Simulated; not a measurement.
# O on the S site in ZnS: how the atoms around it move

O on the S site in ZnS, a crystal with space group F4̄3m: charge state +1, in a supercell of 54 atoms whose total spin moment was set to 1 μB. The atoms were relaxed with r²SCAN.

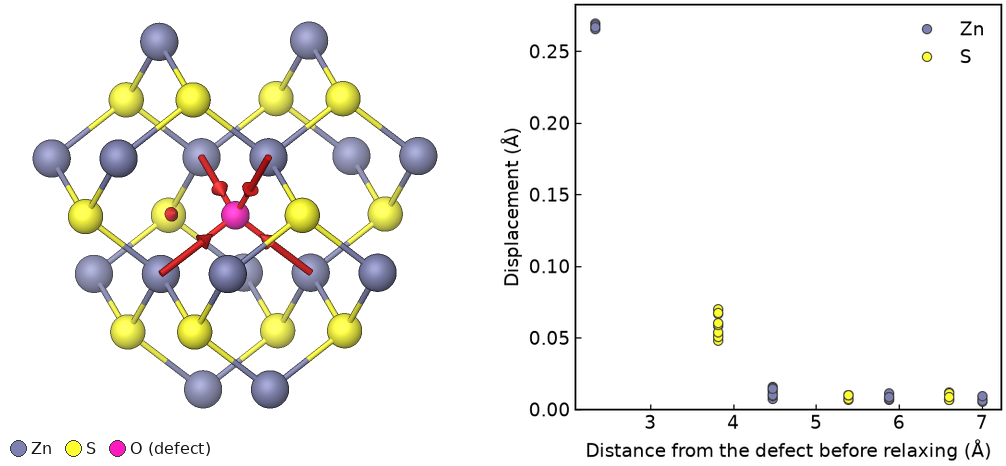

Left: the surroundings of the defect before relaxing, with arrows 6 times as long as the displacements. Right: how far each other atom moves.

The nearest neighbours of the O atom are four Zn. Their distance from it shrinks from 2.33 to 2.07 Å on average. The largest displacement of another atom is 0.27 Å; beyond 5.7 Å, half the shortest distance between a defect and its periodic image, no atom moves by more than 0.02 Å.

Cost of the run (relaxation of atoms, r2SCAN, spin-polarised, Zn27S26O, 54 atoms, charge +1, k-mesh 1×1×1, cutoff 500 eV): 10 min of wall time on 4 threads of Arm Neoverse V2, shared host.
